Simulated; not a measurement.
# Monolayer Bi2Te3: surface electronic structure, part 3 of 3

Wanted: the bands by layer, the work function or ionisation potential, and valence spectra of monolayer Bi2Te3.

DFT, r2SCAN, plane-wave PAW, default files, scalar-relativistic (the session's first sound run).

So far, gap on the k-mesh (eV): step 2 (the crystal that the slab is cut from) 0.518.

### Step 5. With spin–orbit coupling

This step: DFT, r2SCAN, plane-wave PAW, default files, with spin-orbit coupling.

Spin–orbit coupling splits and shifts levels of heavy atoms, so the bands are solved again with spinors.

Contents of input.yaml:

```yaml
crystal:
  lattice:
    - [4.386, 0.0, 0.0]
    - [-2.193, 3.798387421, 0.0]
    - [0.0, 0.0, 22.5530903334]
  atoms:
    - { symbol: Te, position: [0.3333333333, 0.6666666667, 0.6667427614] }
    - { symbol: Bi, position: [0.0, 0.0, 0.5907819536] }
    - { symbol: Te, position: [0.6666666667, 0.3333333333, 0.5] }
    - { symbol: Bi, position: [0.3333333333, 0.6666666667, 0.4092180464] }
    - { symbol: Te, position: [0.0, 0.0, 0.3332572386] }
kpoints:
  mp_grid: { grid: [6, 6, 1] }
  band_path:
    path:
      - [0.3333333333333, 0.3333333333333, 0.0]
      - [0.0, 0.0, 0.0]
      - [0.5, 0.0, 0.0]
      - [0.3333333333333, 0.3333333333333, 0.0]
    npoints: 20
scf:
  occupations: { method: fermi_dirac, width: 0.02 }
  n_extra_bands: 22
hamiltonian:
  xc: r2scan
  pseudopotentials: { kind: paw_fr }
output:
  forces: true
  write_potential: true
  volumetric_format: []
  fatbands: true
magnetization:
  noncollinear: true
  spin_orbit: true
```

The run is started by

```sh
$ dft run input.yaml --threads 4 --pin off --max-ram 12288MiB --backend cpu --events-out ev --progress --plain --runs-dir out
```

Numbers of over 12 decimals in the logs are rounded to 6 here.

Log:

```text
[...]
non-collinear run that drives no moment, with spin-orbit: no starting moment large enough to seed its density (crystal.atoms[].spin), no starting occupations that ask for one, no magnetisation constraint and no magnetic field, so the semilocal B_xc is pinned to zero
Crystal: 5 atoms, lattice volume = 375.728 Å³
Basis set: ecut = 500 eV, 9413 PW (Γ), exchange–correlation on 128×128×720 points (64 copies of the dense FFT grid, shifted against one another)
Bands: 100, of which v1, the nominal top of the filled ones, is band 78 counted from 1 (77 counted from 0)
Symmetry: 12 space group operations + 12 with time reversal
[...]
k-points: 7 of 36
Projection manifold: j_resolved (fully-relativistic pseudo-atomic orbitals)
[...]
SCF iter   1: F=—  HF=-45705.996261 eV  |F-HF|=—  |Δ(HF+E_count)|=         —  Δρ=1.20e-2  dr2=1.11e0  dr2_τ=2.47e-3  dr2_m=0.00e0 (ungated)  ethr=1.49e-3  |M|=0.00e0 ∫|m|=0.00e0 μB  |m|>n=0.0e0 m-floor=0.0e0 τ_xc=0.0e0  β_m=0.30  ⟨swp⟩=10.1  Hψ=2610  notcnv=0  defer=2
[...]
spin=Noncollinear: Resta preconditioning applied to the charge; magnetization (m_x, m_y, m_z) channels mix plain (no charge-response kernel on spin).
SCF iter   2: F=—  HF=-45705.918608 eV  |F-HF|=—  |Δ(HF+E_count)|=   7.77e-2  Δρ=7.78e-3  dr2=3.45e-1  dr2_τ=1.09e-3  dr2_m=0.00e0 (ungated)  ethr=1.42e-3  |M|=0.00e0 ∫|m|=0.00e0 μB  |m|>n=0.0e0 m-floor=0.0e0 τ_xc=0.0e0  β_m=0.44  ⟨swp⟩=3.1  Hψ=462  notcnv=0  defer=94
[...]
SCF iter   9: F=-45705.934963 eV  HF=-45705.934963 eV  |F-HF|=3.61e-8  |Δ(HF+E_count)|=   6.48e-7  Δρ=1.71e-6  dr2=1.87e-8  dr2_τ=1.37e-10  dr2_m=0.00e0 (ungated)  ethr=1.28e-10  |M|=0.00e0 ∫|m|=0.00e0 μB  |m|>n=0.0e0 m-floor=0.0e0 τ_xc=0.0e0  ⟨swp⟩=23.0  Hψ=3489  notcnv=0
SCF 1 converged in 9 iterations: F = -45705.934963 eV  dr2 = 1.87e-8
[...]
SCF converged after 9 iterations
Magnetization: |M| = 0.0000 μB,  M = (+0.0000, +0.0000, +0.0000) μB
Absolute magnetization: 0.0000 μB (∫|m|)
  site 0: m = (+0.0000, +0.0000, +0.0000) μB, |m| = 0.0000 μB  (R = 1.26 Å)
  site 1: m = (+0.0000, +0.0000, +0.0000) μB, |m| = 0.0000 μB  (R = 1.26 Å)
  site 2: m = (+0.0000, +0.0000, +0.0000) μB, |m| = 0.0000 μB  (R = 1.34 Å)
  site 3: m = (+0.0000, +0.0000, +0.0000) μB, |m| = 0.0000 μB  (R = 1.26 Å)
  site 4: m = (+0.0000, +0.0000, +0.0000) μB, |m| = 0.0000 μB  (R = 1.26 Å)
Free energy (F): -45705.934963 eV
[...]
Internal energy: -45705.934959 eV  (E = F + TS)
E sigma→0 (E₀):  -45705.934961 eV
Entropy (-TS):   -0.000005 eV (-0.001 meV/atom)
Fermi energy:    1.045577 eV
[...]
--- Forces (eV/Å), atoms counted from 1 ---
  atom   1  Te     0.00000000     0.00000000     0.13469807
  atom   2  Bi    -0.00000000    -0.00000000    -0.01487055
  atom   3  Te     0.00000000     0.00000000     0.00000000
  atom   4  Bi    -0.00000000     0.00000000     0.01487055
  atom   5  Te     0.00000000    -0.00000000    -0.13469807
  max |Σ_I F_I| component: 2.31e-18 eV/Å
--- Band table (eV; the first three rows and the last of 7) ---
  k-point 0: bands = [... 74 lower, 0.5527, 0.5527, 0.6557, 0.6557, 1.2161, 1.2161, 2.2003, 2.2003, ... 18 higher]
  k-point 1: bands = [... 74 lower, 0.5242, 0.5242, 0.8393, 0.8393, 1.8796, 1.8796, 2.5183, 2.5183, ... 18 higher]
  k-point 2: bands = [... 74 lower, 0.2457, 0.2457, 0.5356, 0.5356, 2.1454, 2.1454, 3.2702, 3.2702, ... 18 higher]
  k-point 6: bands = [... 74 lower, 0.3285, 0.3285, 0.3513, 0.3513, 2.6909, 2.6909, 3.1389, 3.1389, ... 18 higher]
```

The job ended after 4.7 min (4 threads of AMD EPYC 9R14 (Zen 4), shared host; peak memory 4.6 GiB; 17 min of CPU time).

This step gave:

* free energy: -45705.9350 eV
* Fermi energy: 1.046 eV
* gap on the k-mesh: 0.3768 eV
* gap on the path: 0.3678 eV
* least direct gap on the path: 0.5604 eV
* valence top on path: 0.009 eV
* ionisation potential, upper face: 5.488 eV
* upper vacuum level less the lowest empty level (Kohn–Sham affinity): 5.112 eV
* ionisation potential, lower face: 5.488 eV

The electronic bands at the labelled points (eV, zero at the valence-band maximum; v1 is the highest filled band, c1 the lowest empty one):

| point | v4 | v3 | v2 | v1 | c1 | c2 | c3 | c4 |
| --- | --- | --- | --- | --- | --- | --- | --- | --- |
| K | -0.51 | -0.51 | -0.49 | -0.49 | 1.85 | 1.85 | 2.30 | 2.30 |
| Γ | -0.29 | -0.29 | -0.18 | -0.18 | 0.38 | 0.38 | 1.36 | 1.36 |
| M | -0.70 | -0.70 | -0.46 | -0.46 | 1.28 | 1.28 | 2.50 | 2.50 |
| K | -0.51 | -0.51 | -0.49 | -0.49 | 1.85 | 1.85 | 2.30 | 2.30 |

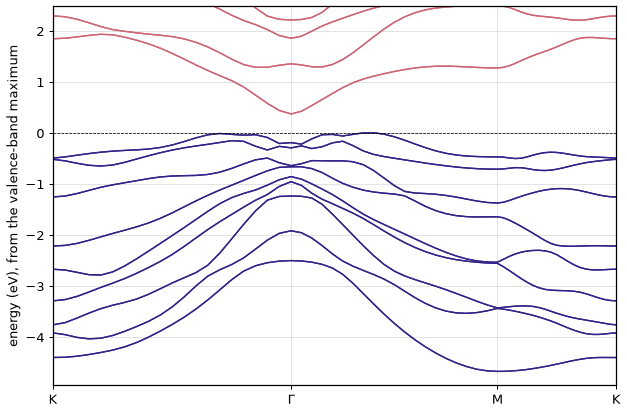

Electronic bands along the path; lines of filled and empty bands in two colours.

Side by side:

| quantity | this run | base run | difference |
| --- | --- | --- | --- |
| ionisation potential, upper face (eV) | 5.4883 | 5.6318 | -0.144 |
| upper vacuum level less the lowest empty level (Kohn–Sham affinity) (eV) | 5.1115 | 4.3468 | 0.765 |
| gap on the path (eV) | 0.3678 | 1.285 | -0.917 |
| gap on the k-mesh (eV) | 0.37681 | 1.3214 | -0.945 |

One result that differs is the gap on the k-mesh, 0.377 eV against 1.32 eV.

### Step 6. Spin texture

Spinor states on a small grid round the zone centre. With an inversion centre and no moments every level is a pair of opposite spins, so no net spin is expected.

Edit input.yaml of step 5 so:

```diff
@@ -15,7 +15,12 @@
     path:
-      - [0.3333333333333, 0.3333333333333, 0.0]
-      - [0.0, 0.0, 0.0]
-      - [0.5, 0.0, 0.0]
-      - [0.3333333333333, 0.3333333333333, 0.0]
-    npoints: 20
+      - [-0.104708, -0.0383258, 0.0]
+      - [-0.078531, -0.0514143, 0.0]
+      - [-0.052354, -0.0645028, 0.0]
+      - [-0.026177, -0.0775913, 0.0]
+      - [0.0, -0.0906798, 0.0]
+      - [0.026177, -0.1037683, 0.0]
+      # [... 73 more points ...]
+      - [0.078531, 0.0514143, 0.0]
+      - [0.104708, 0.0383258, 0.0]
+    npoints: 1
 scf:
```

Log:

```text
[...]
Crystal: 5 atoms, lattice volume = 375.728 Å³
Basis set: ecut = 500 eV, 9413 PW (Γ), exchange–correlation on 128×128×720 points (64 copies of the dense FFT grid, shifted against one another)
Bands: 100, of which v1, the nominal top of the filled ones, is band 78 counted from 1 (77 counted from 0)
Symmetry: 12 space group operations + 12 with time reversal
[...]
k-points: 7 of 36
Projection manifold: j_resolved (fully-relativistic pseudo-atomic orbitals)
[...]
SCF iter   9: F=-45705.934963 eV  HF=-45705.934963 eV  |F-HF|=3.61e-8  |Δ(HF+E_count)|=   6.48e-7  Δρ=1.71e-6  dr2=1.87e-8  dr2_τ=1.37e-10  dr2_m=0.00e0 (ungated)  ethr=1.28e-10  |M|=0.00e0 ∫|m|=0.00e0 μB  |m|>n=0.0e0 m-floor=0.0e0 τ_xc=0.0e0  ⟨swp⟩=23.0  Hψ=3489  notcnv=0
SCF 1 converged in 9 iterations: F = -45705.934963 eV  dr2 = 1.87e-8
[...]
SCF converged after 9 iterations
Magnetization: |M| = 0.0000 μB,  M = (+0.0000, +0.0000, +0.0000) μB
Absolute magnetization: 0.0000 μB (∫|m|)
  site 0: m = (+0.0000, +0.0000, +0.0000) μB, |m| = 0.0000 μB  (R = 1.26 Å)
  site 1: m = (+0.0000, +0.0000, +0.0000) μB, |m| = 0.0000 μB  (R = 1.26 Å)
  site 2: m = (+0.0000, +0.0000, +0.0000) μB, |m| = 0.0000 μB  (R = 1.34 Å)
  site 3: m = (+0.0000, +0.0000, +0.0000) μB, |m| = 0.0000 μB  (R = 1.26 Å)
  site 4: m = (+0.0000, +0.0000, +0.0000) μB, |m| = 0.0000 μB  (R = 1.26 Å)
Free energy (F): -45705.934963 eV
[...]
Internal energy: -45705.934959 eV  (E = F + TS)
E sigma→0 (E₀):  -45705.934961 eV
Entropy (-TS):   -0.000005 eV (-0.001 meV/atom)
Fermi energy:    1.045577 eV
[...]
--- Forces (eV/Å), atoms counted from 1 ---
  atom   1  Te     0.00000000     0.00000000     0.13469807
  atom   2  Bi    -0.00000000    -0.00000000    -0.01487055
  atom   3  Te     0.00000000     0.00000000     0.00000000
  atom   4  Bi    -0.00000000     0.00000000     0.01487055
  atom   5  Te     0.00000000    -0.00000000    -0.13469807
  max |Σ_I F_I| component: 2.31e-18 eV/Å
--- Band table (eV; the first three rows and the last of 7) ---
  k-point 0: bands = [... 74 lower, 0.5527, 0.5527, 0.6557, 0.6557, 1.2161, 1.2161, 2.2003, 2.2003, ... 18 higher]
  k-point 1: bands = [... 74 lower, 0.5242, 0.5242, 0.8393, 0.8393, 1.8796, 1.8796, 2.5183, 2.5183, ... 18 higher]
  k-point 2: bands = [... 74 lower, 0.2457, 0.2457, 0.5356, 0.5356, 2.1454, 2.1454, 3.2702, 3.2702, ... 18 higher]
  k-point 6: bands = [... 74 lower, 0.3285, 0.3285, 0.3513, 0.3513, 2.6909, 2.6909, 3.1389, 3.1389, ... 18 higher]
```

The job ended after 6.1 min (4 threads; peak memory 5.2 GiB).

The spin that the program lists for each member of a degenerate pair is arbitrary, and the pair's sum vanishes, so no texture is drawn.

### Step 7. Summary of results

```yaml
ionisation_potential: 5.63 eV
electron_affinity_kohn_sham: 4.35 eV
```

The valence top of monolayer Bi2Te3 lies 5.63 eV below the vacuum and the lowest empty level 4.35 eV without spin–orbit coupling (5.49 and 5.11 eV with it). The gap on the path is indirect, from a point between K and Γ to Γ; with spin–orbit coupling it is indirect, from a point between Γ and M to Γ, 0.37 eV. The scalar-relativistic gap is 0.77 eV wider than in the crystal as given, the usual direction, since the bands that disperse along the stacking narrow in few sheets; relaxation of the sheet may add to it. At 21.2 eV the valence spectrum has its highest listed peaks within 10.8 eV at 0.4 eV (Te 5p), 1.9 eV (Te 5p) and 3.0 eV (Te 5p). At 1486.7 eV the valence spectrum has its highest listed peaks within 13 eV at 0.4 eV (Te 5p), 1.9 eV (Te 5p), 3.0 eV (Te 5p) and 10.4 eV (Te 5s), and the deeper Bi 5d line at 23.4 eV is higher still (without the spin–orbit splitting that a measurement shows). The shell named is the one with most of the intensity, cross sections included, not always the one with most states there. With spin-orbit coupling on, the ionisation potential moves from 5.63 to 5.49 eV. The in-plane lattice is the parent's, not this functional's own, and band edges are sensitive to such strain. Where the k-mesh misses a band edge that the path finds, ionisation potential and affinity are moved to the path's edges (step: bands). Semilocal functionals put filled localised shells such as Bi 5d too near the top of the filled states. Runs of this task that aren't shown: a run on the same cell and settings as one shown. The affinity uses the Kohn–Sham gap, which is too small, so the true affinity is lower and the true ionisation potential usually higher.

[Logs are printed without paths, hosts, clocks, repeated set-up lines and the standing remarks that a program may print on its own settings, such as how far it seeks lower states.]

[Hosts, paths, dates, database ids (printed as entryN), source tags and the programs' standing remarks are cut or masked in the printed files.]

[Maps of the electrostatic potential energy from the program leave out the sawtooth potential of an applied field or a dipole correction, so their vacuum need not be flat; work functions include it.]
